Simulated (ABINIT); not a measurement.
# Rb3Sb (Fm-3m): G0W0 with ABINIT, start to end, part 3 of 3

Aim: the G0W0 gap of Rb3Sb (Fm-3m) on LDA, step by step.

ABINIT 10.8.3; LDA and many-body steps on it, plane waves. Known limits of the many-body steps: not at the basis limit; screening runs away on this mesh; no spin-orbit coupling; coarse k mesh.

So far. Step 4 (Empty states on the mesh, 2×2×2 mesh, 154 bands): On this mesh the gap is 0.274 eV. Step 5 (Screening, 2×2×2 mesh, 140 bands, screening to 106.1 eV): Local fields lower ε∞ by 16 %. The value itself is an artefact of the mesh, where one narrow direct gap carries too much weight.

## Step 6: Self-energy, 2×2×2 mesh, 140 bands, screening to 106.1 eV

The self-energy is evaluated for the states that the input lists, and the levels follow from it, in one-shot runs by the linearised quasiparticle equation.

This step: G0W0 on LDA, plane waves, norm-conserving pseudopotentials.

File run.abi:

```
acell 3*1.0 Angstrom
rprim 
  0.000000000000 4.431586290100 4.431586290100
  4.431586290100 0.000000000000 4.431586290100
  4.431586290100 4.431586290100 0.000000000000
ntypat 2
znucl 37 51
natom 4
typat 1 1 1 2
xred 
  0.000000000000 0.000000000000 0.000000000000
  0.750000000000 0.750000000000 0.750000000000
  0.250000000000 0.250000000000 0.250000000000
  0.500000000000 0.500000000000 0.500000000000
pp_dirpath "pseudos"
pseudos "Rb.upf, Sb.upf"
ecut 40
ngkpt 2 2 2
nshiftk 1
shiftk 0 0 0
kptopt 1
chksymbreak 0
istwfk *1
occopt 1
irdwfk 1
optdriver 4
nband 140
gwcalctyp 0
ecutsigx 40
symsigma 1
nkptgw 2
kptgw 
  0.5000000000 0.5000000000 0.0000000000
  0.0000000000 0.0000000000 0.0000000000
bdgw 
  24 27
  23 28
ecuteps 3.9
irdscr 1
ppmodel 1
indata_prefix "in"
outdata_prefix "out"
tmpdata_prefix "tmp"
```

Run with:

```
$ OMP_NUM_THREADS=1 mpirun -n 8 abinit run.abi > log
```

Numbers of over 12 decimals in the logs are rounded to 6 here.

Output:

```text
.Version 10.8.3 of ABINIT. v10.8.2 released Aug 2026.

 Symmetries : space group Fm -3 m (#225); Bravais cF (face-center cubic)
[... echo of the input left out ...]
== DATASET  1 ==================================================================
-   mpi_nproc: 8, omp_nthreads: 1 (-1 if OMP is not activated)

--- !DatasetInfo
iteration_state: {dtset: 1, }
dimensions: {natom: 4, nkpt: 3, mband: 140, nsppol: 1, nspinor: 1, nspden: 1, mpw: 14211, }
cutoff_energies: {ecut:  40.0, pawecutdg:  -1.0, }
electrons: {nelect:   5.00000000E+01, charge:   0.00000000E+00, occopt:   1.00000000E+00, tsmear:   1.00000000E-02, }

 SIGMA: Calculation of the GW corrections

 Based on a program developped by R.W. Godby, V. Olevano, G. Onida, and L. Reining.
 Incorporated in ABINIT by V. Olevano, G.-M. Rignanese, and M. Torrent.
.Using double precision arithmetic ; gwpc =  8

[... cell and pseudopotentials left out ...]
--------------------------------------------------------------------------------

 ==== K-mesh for the wavefunctions ====
 Number of points in the irreducible wedge :     3
[... list of points left out ...]
 Together with 48 symmetry operations and time-reversal symmetry
 yields     8 points in the full Brillouin Zone.

 ==== Q-mesh for screening function ====
 Number of points in the irreducible wedge :     3
[... list of points left out ...]
 Together with 48 symmetry operations and time-reversal symmetry
 yields     8 points in the full Brillouin Zone.

 vcoul_init : cutoff-mode = AUXILIARY_FUNCTION
 q-points for optical limit:   1
     1)      0.000010    0.000020    0.000030
 setmesh: FFT mesh size selected  =    72x   72x   72
          total number of points  =       373248

 Number of electrons calculated from density =   50.0000; Expected =   50.0000
 average of density, n =  0.042566
 r_s =    1.7767
 omega_plasma =   19.9016 [eV]

 === KS Band Gaps ===
  >>>> For spin  1
   Minimum direct gap =   0.4401 [eV], located at k-point      :   0.0000  0.0000  0.0000
   Fundamental gap    =   0.2743 [eV], Top of valence bands at :   0.5000  0.5000  0.0000
                                       Bottom of conduction at :   0.0000  0.0000  0.0000
 SIGMA fundamental parameters:
 PLASMON POLE MODEL  1
 number of plane-waves for SigmaX                14211
 number of plane-waves for SigmaC and W            411
 number of plane-waves for wavefunctions         14211
 number of bands                                   140
 number of independent spin polarizations            1
 number of spinorial components                      1
 number of k-points in IBZ                           3
 number of q-points in IBZ                           3
 number of symmetry operations                      48
 number of k-points in BZ                            8
 number of q-points in BZ                            8
 number of frequencies for dSigma/dE                 9
 frequency step for dSigma/dE [eV]                0.25
 number of omega for Sigma on real axis              0
 max omega for Sigma on real axis  [eV]           0.00
 zcut for avoiding poles [eV]                     0.10

 EPSILON^-1 parameters (SCR file):
 dimension of the eps^-1 matrix on file            411
 dimension of the eps^-1 matrix used               411
 number of plane-waves for wavefunctions         14211
 number of bands                                   140
 number of q-points in IBZ                           3
 number of frequencies                               2
 number of real frequencies                          1
 number of imag frequencies                          1

 matrix elements of self-energy operator (all in [eV])

 Perturbative Calculation

--- !SelfEnergy_ee
iteration_state: {dtset: 1, }
kpoint     : [   0.500,    0.500,    0.000, ]
spin       : 1
KS_gap     :    1.338
QP_gap     :    1.857
Delta_QP_KS:    0.519
data: !SigmaeeData |
     Band     E0 <VxcDFT>   SigX SigC(E0)      Z dSigC/dE  Sig(E)    E-E0       E
       24   2.139 -10.399 -11.729   1.365   0.767  -0.303 -10.373   0.026   2.165
       25   2.139 -10.399 -11.729   1.365   0.767  -0.303 -10.373   0.026   2.165
       26   3.477  -7.506  -3.439  -3.380   0.795  -0.259  -6.960   0.545   4.022
       27   3.736  -7.428  -3.218  -3.456   0.793  -0.260  -6.829   0.599   4.335

--- !SelfEnergy_ee
iteration_state: {dtset: 1, }
kpoint     : [   0.000,    0.000,    0.000, ]
spin       : 1
KS_gap     :    0.440
QP_gap     :    1.047
Delta_QP_KS:    0.607
data: !SigmaeeData |
     Band     E0 <VxcDFT>   SigX SigC(E0)      Z dSigC/dE  Sig(E)    E-E0       E
       23   1.973 -10.096 -11.368   1.325   0.768  -0.302 -10.055   0.041   2.014
       24   1.973 -10.096 -11.368   1.325   0.768  -0.302 -10.055   0.041   2.014
       25   1.973 -10.096 -11.368   1.325   0.768  -0.302 -10.055   0.041   2.014
       26   2.413  -8.104  -4.066  -3.221   0.794  -0.259  -7.455   0.648   3.061
       27   4.308  -7.531  -3.343  -3.384   0.796  -0.256  -6.891   0.640   4.948
       28   4.308  -7.531  -3.343  -3.384   0.796  -0.256  -6.891   0.640   4.948

== END DATASET(S) ==============================================================
================================================================================

 -outvars: echo values of variables after computation  --------
           etotal      0.0000000000E+00
            nband         140
             nkpt           3
          spgroup         225
 [... the other variables as echoed above ...]

 Calculation completed.
```

The job ended after 8.4 s (8 MPI ranks of Arm Neoverse V2, shared host; peak memory 2.8 GiB).

Numbers from this step:

```
G0W0 gap on the points computed              : 0.8960 eV
starting gap on the mesh                     : 0.2743 eV
k of the valence top                         : 0.5, 0.5, 0
k of the conduction bottom                   : 0, 0, 0
Z at the valence top                         : 0.767
Z at the conduction bottom                   : 0.794
least direct G0W0 gap on the computed points : 1.047 eV
```

The gap on the mesh goes from 0.27 eV to 0.90 eV, a correction of +0.62 eV.

Limits: finite bands, cutoff and mesh; model gap, bands may invert with spin-orbit coupling; no spin-orbit coupling; coarse k mesh. v1 is the top filled band, c1 the lowest empty one. The levels before and after the correction (eV, zero at the valence-band top of each column):

```csv
,conduction bottom,valence top
Kohn-Sham,0.27,0.00
G0W0,0.90,0.00
```

```
                       level  energy (eV)
Kohn-Sham  (0.5 0.5 0) v2-v1        0.000
Kohn-Sham     (0.5 0.5 0) c1        1.338
Kohn-Sham     (0.5 0.5 0) c2        1.598
Kohn-Sham            Γ v3-v1       -0.166
Kohn-Sham               Γ c1        0.274
Kohn-Sham            Γ c2-c3        2.170
     G0W0  (0.5 0.5 0) v2-v1        0.000
     G0W0     (0.5 0.5 0) c1        1.857
     G0W0     (0.5 0.5 0) c2        2.170
     G0W0            Γ v3-v1       -0.151
     G0W0               Γ c1        0.896
     G0W0            Γ c2-c3        2.783
```

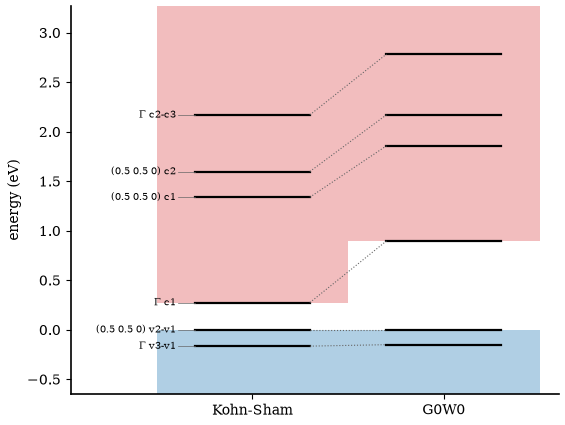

Levels before and after the correction. Shaded: valence and conduction bands.

## Step 7: Where the time went

Times are wall times on 8 MPI ranks of Arm Neoverse V2, shared host, good to a factor of about two.

```
                          step   time  share  memory (GiB)
                  ground state   25 s   12 %           1.2
bands along the symmetry lines   79 s   39 %           1.1
      empty states on the mesh   73 s   36 %           0.8
                     screening   16 s    8 %           2.9
                   self-energy  8.4 s    4 %           2.8
```

## Step 8: What came out

```json
{
 "LDA gap": "0.27 eV, indirect",
 "G0W0 gap on the mesh": "0.90 eV",
 "GW settings": "2×2×2 mesh, 140 bands, screening to 106.1 eV, Godby-Needs plasmon pole",
 "known limits": "not at the basis limit; screening runs away on this mesh; no spin-orbit coupling; coarse k mesh"
}
```

G0W0 moves the gap on the mesh from 0.27 eV to 0.90 eV (+0.62 eV), with Z of 0.77 and 0.79 at the edges. Local fields lower the RPA ε∞ on this mesh from 135.89 to 114.33; a Γ-centred mesh this coarse tends to raise both, most where the direct gap is narrow, while a short band sum lowers them. Only 2 of the mesh's irreducible points were corrected, so a valley elsewhere could overtake. Bands and cutoff are finite, so the gap is not at the basis limit. The miss can reach some tenths of an eV and take either sign; the mesh is an error of its own. In the G0W0 run levels were corrected at 2 k points alone, so a gap called «on the mesh» is the least over those, and an edge elsewhere would be missed. The 2×2×2 mesh is coarse for this cell, which bears on the long-range parts of exchange and screening. On this mesh the RPA ε∞ passes 90, more than nearly any semiconductor shows; a coarse mesh does this where one point with a narrow direct gap carries much weight. The screening is then too strong, and the G0W0 gap should not be taken as the material's. The many-body steps are scalar-relativistic: spin-orbit coupling is not in them.

[Paths, hosts, dates, memory and timing lines, banners, echoed tables and standing remarks are left out of the program output.]

[Logs are printed without paths, hosts, clocks, repeated set-up lines and the standing remarks that a program may print on its own settings, such as how far it seeks lower states.]

[Runs of the session that timed out or met a known fault of the program may be left out.]

[Hosts, paths, dates, database ids (printed as entryN), source tags and the programs' standing remarks are cut or masked in the printed files.]

[G0W0 gaps are taken among the corrected bands and points alone; a level outside them can change the order at an edge.]

[Where the unnamed code stands beside ABINIT at settings called matched, ABINIT's density can come from a denser mesh and the files from another edition; pairs whose starting gaps differed by over 0.03 eV were left out, so agreement reads better than it is.]
